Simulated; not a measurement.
## Molecular dynamics, with input and output: CH6BClSi

The run: molecular dynamics of CH6BClSi. Method and program: RKS revPBE-d4/def2-SVP.

The geometry comes from this level: PBE0-D4/def2-TZVP. Figures and captions count atoms from 1; the log counts them from 0 in places.

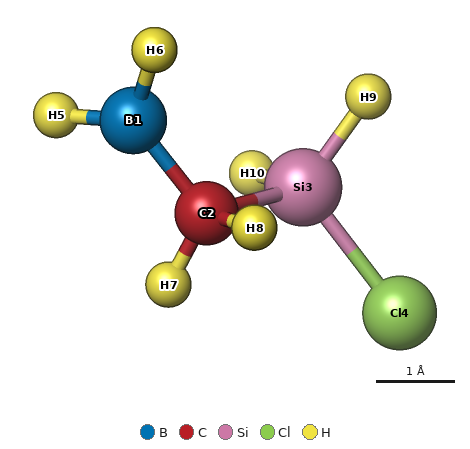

Fig. 1: The structure as given in the input (ball-and-stick view, seen at a tilt; atoms are numbered from 1 in the order of the input). Bond lengths as drawn: B–C 1.54 Å, B–H 1.20 Å, Cl–Si 2.06 Å, C–H 1.09 Å, C–Si 1.88 Å and H–Si 1.48 Å.

**Input file**
```yaml
crystal:
  periodic: [false, false, false]
  atoms:
    - {symbol: B, position_ang: [-1.284820, 0.950477, 0.110894]}
    - {symbol: C, position_ang: [-0.599051, -0.351399, -0.337513]}
    - {symbol: Si, position_ang: [1.205650, -0.325866, 0.174832]}
    - {symbol: Cl, position_ang: [2.091277, -2.078547, -0.442384]}
    - {symbol: H, position_ang: [-1.282489, 1.916230, -0.596570]}
    - {symbol: H, position_ang: [-1.780712, 1.036514, 1.197098]}
    - {symbol: H, position_ang: [-0.562170, -0.484119, -1.423748]}
    - {symbol: H, position_ang: [-0.995478, -1.252032, 0.142519]}
    - {symbol: H, position_ang: [1.353082, -0.251379, 1.646545]}
    - {symbol: H, position_ang: [1.937811, 0.788921, -0.468771]}
basis:
  gaussian: {orbitals: def2-SVP}
hamiltonian: {xc: {name: revPBE}, dispersion: d4}
md: {timestep: 1 fs, n_steps: 20, ensemble: nvt_langevin, temperature: 1000, initial_velocities: maxwell_boltzmann, friction: 0.01, seed: 124}
```

Machine: 2 threads of Arm Neoverse V1, 23 GiB of memory available, shared host.

Launch command:
```bash
dft run in.yaml --threads 2 --pin off --events-out ev --progress --plain --max-ram 4352MiB
```

**What the program printed**
```
Functional definition: revPBE
  name "revPBE"
  cite "Zhang & Yang, Phys. Rev. Lett. 80, 890 (1998) doi:10.1103/PhysRevLett.80.890"
  cite "Perdew, Burke & Ernzerhof, Phys. Rev. Lett. 77, 3865 (1996) doi:10.1103/PhysRevLett.77.3865"
  parameter kappa = 1.245
  parameter beta = 0.06672455060314922
  exchange = pbe_x(kappa = kappa, mu = beta*pi^2/3)
  correlation = pbe_c(beta = beta)
1051 factors; their error is unknown
mean field evaluation 1: about -22193.3015 eV, gradient 5.0e1 eV
mean field evaluation 2: about -22183.7484 eV, gradient 7.3e1 eV
mean field evaluation 4: about -22199.9430 eV, gradient 2.5e0 eV
mean field evaluation 8: about -22199.9591 eV, gradient 3.5e-2 eV
mean field evaluation 16: about -22199.8999 eV, gradient 5.1e-5 eV
mean field -22199.89994565 eV, -815.8312753701 hartree, gradient 5.1e-5 eV, S^2 0.000000; 0 other end points of the search recorded, 0 dependent functions left out
the calculation of the forces begins
reference -22199.89999059 eV, -815.8312770215 hartree; 24, 24 occupied and 70, 70 virtual orbitals, 1051 factors
md step     0: t =     0.00 fs  T =   900.0 K  F+E_penalty+E_count = -22200.51535068 eV  E_kin = 1.163340 eV  (25 SCF iters)
these checks for a lower state are left out or cut short: starts, cluster_reference, orbital_swaps, neighbouring_geometries, increment
1051 factors; their error is unknown
mean field -22199.77250208 eV, -815.8265919052 hartree, gradient 2.1e-5 eV, S^2 0.000000; 0 other end points of the search recorded, 0 dependent functions left out
[... from here on the field's lines of each further geometry are left out, up to the last ...]
md step     1: t =     1.00 fs  T =   824.7 K  F+E_penalty+E_count = -22200.38949184 eV  E_kin = 1.066007 eV  (26 SCF iters, 5 dispersion substeps)
md step     2: t =     2.00 fs  T =   747.2 K  F+E_penalty+E_count = -22200.14669653 eV  E_kin = 0.965789 eV  (27 SCF iters, 5 dispersion substeps)
md step     3: t =     3.00 fs  T =   674.6 K  F+E_penalty+E_count = -22200.02361795 eV  E_kin = 0.871975 eV  (27 SCF iters, 5 dispersion substeps)
md step     4: t =     4.00 fs  T =   658.1 K  F+E_penalty+E_count = -22200.05409319 eV  E_kin = 0.850629 eV  (27 SCF iters, 5 dispersion substeps)
md step     5: t =     5.00 fs  T =   799.9 K  F+E_penalty+E_count = -22200.09193464 eV  E_kin = 1.033959 eV  (27 SCF iters, 5 dispersion substeps)
md step     6: t =     6.00 fs  T =   706.8 K  F+E_penalty+E_count = -22200.04220029 eV  E_kin = 0.913647 eV  (27 SCF iters, 5 dispersion substeps)
md step     7: t =     7.00 fs  T =   658.5 K  F+E_penalty+E_count = -22199.91746129 eV  E_kin = 0.851208 eV  (28 SCF iters, 5 dispersion substeps)
md step     8: t =     8.00 fs  T =   531.0 K  F+E_penalty+E_count = -22199.73425881 eV  E_kin = 0.686362 eV  (27 SCF iters, 5 dispersion substeps)
md step     9: t =     9.00 fs  T =   460.6 K  F+E_penalty+E_count = -22199.57586191 eV  E_kin = 0.595326 eV  (28 SCF iters, 5 dispersion substeps)
md step    10: t =    10.00 fs  T =   487.5 K  F+E_penalty+E_count = -22199.57627329 eV  E_kin = 0.630177 eV  (27 SCF iters, 5 dispersion substeps)
md step    11: t =    11.00 fs  T =   574.3 K  F+E_penalty+E_count = -22199.68826404 eV  E_kin = 0.742283 eV  (28 SCF iters, 5 dispersion substeps)
md step    12: t =    12.00 fs  T =   664.2 K  F+E_penalty+E_count = -22199.81826806 eV  E_kin = 0.858568 eV  (28 SCF iters, 5 dispersion substeps)
md step    13: t =    13.00 fs  T =   677.3 K  F+E_penalty+E_count = -22199.91418326 eV  E_kin = 0.875499 eV  (29 SCF iters, 5 dispersion substeps)
md step    14: t =    14.00 fs  T =   704.0 K  F+E_penalty+E_count = -22199.91581367 eV  E_kin = 0.909993 eV  (29 SCF iters, 5 dispersion substeps)
md step    15: t =    15.00 fs  T =   606.3 K  F+E_penalty+E_count = -22199.81422104 eV  E_kin = 0.783725 eV  (29 SCF iters, 5 dispersion substeps)
md step    16: t =    16.00 fs  T =   558.1 K  F+E_penalty+E_count = -22199.71825662 eV  E_kin = 0.721396 eV  (30 SCF iters, 5 dispersion substeps)
md step    17: t =    17.00 fs  T =   548.3 K  F+E_penalty+E_count = -22199.75740425 eV  E_kin = 0.708669 eV  (30 SCF iters, 5 dispersion substeps)
md step    18: t =    18.00 fs  T =   655.2 K  F+E_penalty+E_count = -22199.93115813 eV  E_kin = 0.846876 eV  (27 SCF iters, 5 dispersion substeps)
md step    19: t =    19.00 fs  T =   724.9 K  F+E_penalty+E_count = -22200.08281601 eV  E_kin = 0.936989 eV  (29 SCF iters, 5 dispersion substeps)
the calculation of the forces begins
reference -22199.46938936 eV, -815.8154527181 hartree; 24, 24 occupied and 70, 70 virtual orbitals, 1051 factors
1051 factors; their error is unknown
mean field evaluation 192: about -22199.4693 eV, gradient 8.9e-4 eV
mean field -22199.46934485 eV, -815.8154510825 hartree, gradient 6.3e-6 eV, S^2 0.000000; 1 other end points of the search recorded, 0 dependent functions left out
the calculation of the forces begins
reference -22199.46938936 eV, -815.8154527181 hartree; 24, 24 occupied and 70, 70 virtual orbitals, 1051 factors
md step    20: t =    20.00 fs  T =   712.2 K  F+E_penalty+E_count = -22200.07802519 eV  E_kin = 0.920651 eV  (27 SCF iters, 5 dispersion substeps)
```

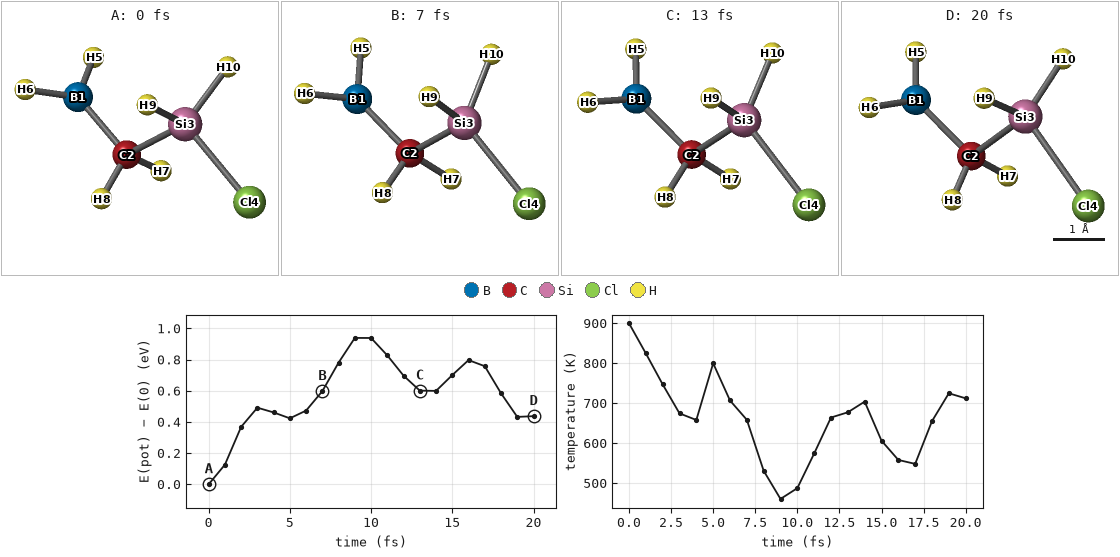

Fig. 2: Frames of the molecular dynamics (ball-and-stick, seen at a tilt) above the curves, on which the letters mark them. The trajectory kept here has 21 frames over 20 fs. The temperature starts at 900 K, ranges from 461 to 900 K and averages 628 K over the second half. The potential energy ends 0.437 eV above its first value. After an unweighted best fit of the last frame on the first, the root-mean-square displacement is 0.19 Å.

```
Total energy: -22200.07806969 eV, -815.8378213078 hartree
Atom 0 at    -1.277654     0.826273     0.223878 Å, force    -0.365520    -0.153354    -0.430487 eV/Å
Atom 1 at    -0.534440    -0.331969    -0.524984 Å, force     0.946305     2.250141    -1.187350 eV/Å
Atom 2 at     1.236742    -0.258285     0.286928 Å, force    -0.497879    -2.048682    -0.325236 eV/Å
Atom 3 at     2.086247    -2.154109    -0.500368 Å, force    -0.265286     1.435466     0.584739 eV/Å
Atom 4 at    -1.425186     2.025207    -0.129822 Å, force     0.280135    -0.860062     0.165954 eV/Å
Atom 5 at    -1.724964     0.423792     1.288846 Å, force    -0.034526     0.454696     0.132823 eV/Å
Atom 6 at    -0.404667    -0.407237    -1.658656 Å, force     0.159507     0.658941     0.938204 eV/Å
Atom 7 at    -0.858591    -1.284116    -0.238063 Å, force    -0.836771    -2.164525     0.971145 eV/Å
Atom 8 at     1.228486    -0.390555     1.822395 Å, force     0.019055     0.127510    -0.714685 eV/Å
Atom 9 at     1.895244     0.964552    -0.185964 Å, force     0.594981     0.299869    -0.135107 eV/Å
Dipole moment:    -0.051342     0.184069     0.035543 e Å
```

**Trajectory as extended XYZ (Å, eV, eV/Å), 10 of the 21 frames kept, from step=0 to step=20**
```
10
Properties=species:S:1:pos:R:3:forces:R:3 step=0 time_fs=0.0 energy=-22200.51535 temperature=900.0
B    -1.2848    0.9505    0.1109    0.0215  -0.0878  -0.0381
C    -0.5991   -0.3514   -0.3375   -0.1084   0.1319   0.0362
Si    1.2057   -0.3259    0.1748    0.0435   0.2370   0.1261
Cl    2.0913   -2.0785   -0.4424    0.2568  -0.5654  -0.2066
H    -1.2825    1.9162   -0.5966    0.0029   0.4108  -0.2968
H    -1.7807    1.0365    1.1971   -0.2069   0.0389   0.4613
H    -0.5622   -0.4841   -1.4237    0.0349  -0.0555  -0.5312
H    -0.9955   -1.2520    0.1425   -0.1841  -0.4402   0.2487
H     1.3531   -0.2514    1.6465    0.0012   0.0447   0.3441
H     1.9378    0.7889   -0.4688    0.1385   0.2856  -0.1437
10
Properties=species:S:1:pos:R:3:forces:R:3 step=2 time_fs=2.0 energy=-22200.14670 temperature=747.2
B    -1.2936    0.9424    0.1094   -0.1129  -2.2043   2.0126
C    -0.5790   -0.3353   -0.3613   -1.2322  -1.8670   2.2089
Si    1.2030   -0.3215    0.1822   -0.2927  -0.6460   1.3938
Cl    2.0912   -2.0823   -0.4494    0.2027  -0.2110  -0.1632
H    -1.3248    1.8797   -0.4776   -0.0602   2.6851  -1.9402
H    -1.7846    1.0063    1.2316    0.0839  -0.1689  -0.1107
H    -0.4888   -0.5377   -1.4094   -0.0749  -0.0883  -1.4128
H    -1.0010   -1.3001    0.1952    0.6724   1.4968  -0.9865
H     1.3727   -0.2200    1.6815   -0.1221  -0.1662  -0.1471
H     1.8368    0.8337   -0.3469    0.9361   1.1698  -0.8548
10
Properties=species:S:1:pos:R:3:forces:R:3 step=4 time_fs=4.0 energy=-22200.05409 temperature=658.1
B    -1.2938    0.9252    0.1169   -0.4019  -0.9042   1.5701
C    -0.5624   -0.3233   -0.3830   -1.3184  -2.7698   1.5123
Si    1.2007   -0.3180    0.1907    0.1416  -0.3199   1.7147
Cl    2.0922   -2.0867   -0.4568    0.1377   0.1077  -0.1070
H    -1.3685    1.9400   -0.4057   -0.0022   1.5947  -1.3080
H    -1.7939    0.9626    1.2572    0.2822  -0.3169  -0.4096
H    -0.4204   -0.6013   -1.4434   -0.3056   0.3015  -0.2858
H    -0.9784   -1.3025    0.2197    0.7686   1.8095  -1.3607
H     1.3945   -0.1988    1.7095   -0.2367  -0.3517  -0.4557
H     1.7784    0.9182   -0.2531    0.9347   0.8491  -0.8702
10
Properties=species:S:1:pos:R:3:forces:R:3 step=7 time_fs=7.0 energy=-22199.91746 temperature=658.5
B    -1.2907    0.8915    0.1406   -0.5501   2.6350  -0.5195
C    -0.5417   -0.3211   -0.4123   -0.2270  -1.2776  -0.8167
Si    1.2019   -0.3142    0.2048    1.1322   1.2019   1.2713
Cl    2.0989   -2.0974   -0.4679    0.0145   0.4984   0.0131
H    -1.4145    2.1180   -0.3573    0.3271  -1.8330   0.2027
H    -1.7861    0.8779    1.2565    0.1184  -0.3656   0.0380
H    -0.3450   -0.6512   -1.5075   -0.6096   0.8508   1.1361
H    -0.8908   -1.1904    0.1746   -0.2939  -0.5172  -0.2461
H     1.4251   -0.1919    1.7315   -0.3519  -0.4995  -0.5990
H     1.7386    1.0682   -0.1770    0.4404  -0.6932  -0.4797
10
Properties=species:S:1:pos:R:3:forces:R:3 step=9 time_fs=9.0 energy=-22199.57586 temperature=460.6
B    -1.2893    0.8807    0.1601   -0.0186   2.7871  -1.6805
C    -0.5356   -0.3263   -0.4368    0.7395   1.8902  -1.5353
Si    1.2042   -0.3086    0.2176    1.3239   1.6344   0.5156
Cl    2.1033   -2.1062   -0.4748   -0.0832   0.7332   0.1178
H    -1.4270    2.1736   -0.3037    0.3808  -2.2834   0.3142
H    -1.7571    0.8032    1.2388   -0.3084  -0.3520   0.9555
H    -0.3103   -0.6380   -1.4961   -0.5432   0.6560   0.3249
H    -0.8393   -1.1282    0.1195   -1.4293  -3.2826   1.4869
H     1.4182   -0.2062    1.7190   -0.3017  -0.4707  -0.2294
H     1.7391    1.1348   -0.1660    0.2402  -1.3123  -0.2697
10
Properties=species:S:1:pos:R:3:forces:R:3 step=11 time_fs=11.0 energy=-22199.68826 temperature=574.3
B    -1.2877    0.8789    0.1756    0.3656   2.1175  -2.1914
C    -0.5285   -0.3284   -0.4651   -0.2997   1.1255   1.7717
Si    1.2083   -0.3006    0.2333    1.0654   1.3420  -0.5812
Cl    2.1057   -2.1139   -0.4812   -0.1410   0.9295   0.1972
H    -1.4286    2.1577   -0.2351    0.3801  -2.0945   0.2099
H    -1.7365    0.7132    1.2305   -0.5396  -0.3285   1.4590
H    -0.2900   -0.6206   -1.4619   -0.1237   0.1663  -1.6835
H    -0.8334   -1.1829    0.1019   -0.7815  -1.5278   0.3649
H     1.4047   -0.2434    1.6874   -0.1752  -0.3632   0.6201
H     1.7349    1.1498   -0.1633    0.2496  -1.3668  -0.1667
10
Properties=species:S:1:pos:R:3:forces:R:3 step=13 time_fs=13.0 energy=-22199.91418 temperature=677.3
B    -1.2825    0.8801    0.1842   -0.0227   0.2528  -0.6375
C    -0.5220   -0.3217   -0.4883   -1.1010  -1.2023   3.1120
Si    1.2145   -0.2891    0.2486    0.5721   0.4568  -1.2534
Cl    2.1043   -2.1218   -0.4868   -0.1662   1.1041   0.2827
H    -1.4248    2.0766   -0.1658    0.2702  -0.8401  -0.1710
H    -1.7353    0.6159    1.2736   -0.0503   0.0292   0.2880
H    -0.2923   -0.6148   -1.4900   -0.0355   0.2896  -1.5863
H    -0.8628   -1.2929    0.0741    0.1877   1.0967  -0.9508
H     1.3800   -0.2791    1.6822   -0.0893  -0.2785   1.1003
H     1.7312    1.1135   -0.1625    0.4350  -0.9083  -0.1841
10
Properties=species:S:1:pos:R:3:forces:R:3 step=16 time_fs=16.0 energy=-22199.71826 temperature=558.1
B    -1.2768    0.8759    0.1943   -0.2043  -4.3608   1.7443
C    -0.5235   -0.3173   -0.5073   -0.8099  -2.4227   0.8007
Si    1.2250   -0.2725    0.2650   -0.3451  -1.7120  -0.5047
Cl    2.0997   -2.1371   -0.4929   -0.2095   1.3149   0.4278
H    -1.4062    1.9400   -0.0860   -0.1788   2.9683  -1.0915
H    -1.7448    0.4799    1.3357    0.4721   0.7052  -1.0498
H    -0.3275   -0.5772   -1.6039   -0.2102   0.9308   0.7883
H    -0.8981   -1.3778   -0.0370    0.5849   2.0832  -0.8873
H     1.3237   -0.3202    1.7425   -0.0981  -0.1482   0.2850
H     1.7567    1.0048   -0.1583    0.9990   0.6413  -0.5129
10
Properties=species:S:1:pos:R:3:forces:R:3 step=18 time_fs=18.0 energy=-22199.93116 temperature=655.2
B    -1.2755    0.8548    0.2085   -0.3560  -3.2978   1.3650
C    -0.5304   -0.3243   -0.5142   -0.1832  -1.2298  -0.5518
Si    1.2321   -0.2639    0.2758   -0.7262  -2.4702  -0.0802
Cl    2.0936   -2.1471   -0.4971   -0.2391   1.4025   0.5162
H    -1.4037    1.9465   -0.0931   -0.0615   1.9115  -0.7114
H    -1.7358    0.4375    1.3373    0.4005   0.7677  -0.9241
H    -0.3715   -0.5070   -1.6578   -0.0678   0.9208   1.4463
H    -0.8847   -1.3516   -0.1421    0.1952   0.9813  -0.1448
H     1.2778   -0.3537    1.7920   -0.0584  -0.0113  -0.3860
H     1.8077    0.9641   -0.1663    1.0966   1.0253  -0.5291
10
Properties=species:S:1:pos:R:3:forces:R:3 step=20 time_fs=20.0 energy=-22200.07802 temperature=712.2
B    -1.2777    0.8263    0.2239   -0.3655  -0.1534  -0.4305
C    -0.5344   -0.3320   -0.5250    0.9463   2.2501  -1.1873
Si    1.2367   -0.2583    0.2869   -0.4979  -2.0487  -0.3252
Cl    2.0862   -2.1541   -0.5004   -0.2653   1.4355   0.5847
H    -1.4252    2.0252   -0.1298    0.2801  -0.8601   0.1660
H    -1.7250    0.4238    1.2888   -0.0345   0.4547   0.1328
H    -0.4047   -0.4072   -1.6587    0.1595   0.6589   0.9382
H    -0.8586   -1.2841   -0.2381   -0.8368  -2.1645   0.9711
H     1.2285   -0.3906    1.8224    0.0191   0.1275  -0.7147
H     1.8952    0.9646   -0.1860    0.5950   0.2999  -0.1351
```

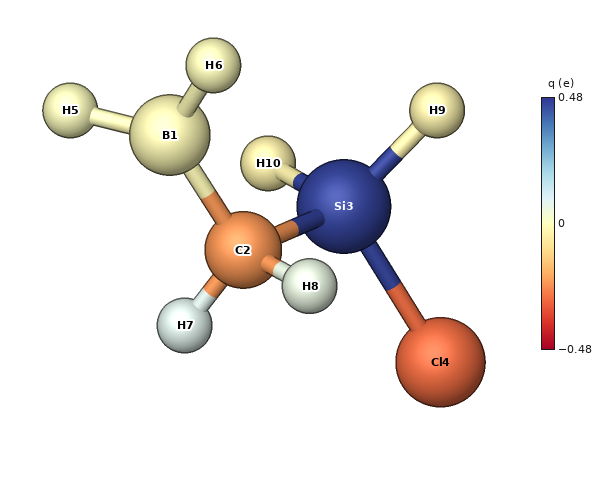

Fig. 3: Mulliken charges, as the colour of each atom (ball-and-stick view, seen at a tilt; atoms are numbered from 1 in the order of the input). By element: B −0.02, C −0.22, Si +0.46, Cl −0.28 and H −0.04 to +0.08 e.

**Results in brief**

```tsv
quantity	value
outcome	finished
mean temperature over the second half	628 K
trajectory	20 steps, 20 fs
ensemble	nvt_langevin
temperature in the input	1000 K
time step	1 fs
potential energy (last step)	−22200.0781 eV
mean-field energy (last step)	−22199.4694 eV
dispersion energy (last step)	−0.6087 eV
SCF solution under orbital rotations (last step)	stable
largest force (length of the vector) (last step)	2.714 eV/Å
dipole moment (last step)	0.93 D
wall time	33 s (CPU time 64 s)
peak memory	0.13 GiB
```

So short a trajectory is not equilibrated. The logged temperature at the start can lie below the typed one, since it is counted over all degrees of freedom. The temperature stays far from the 1000 K of the thermostat over the second half: the run isn't equilibrated.
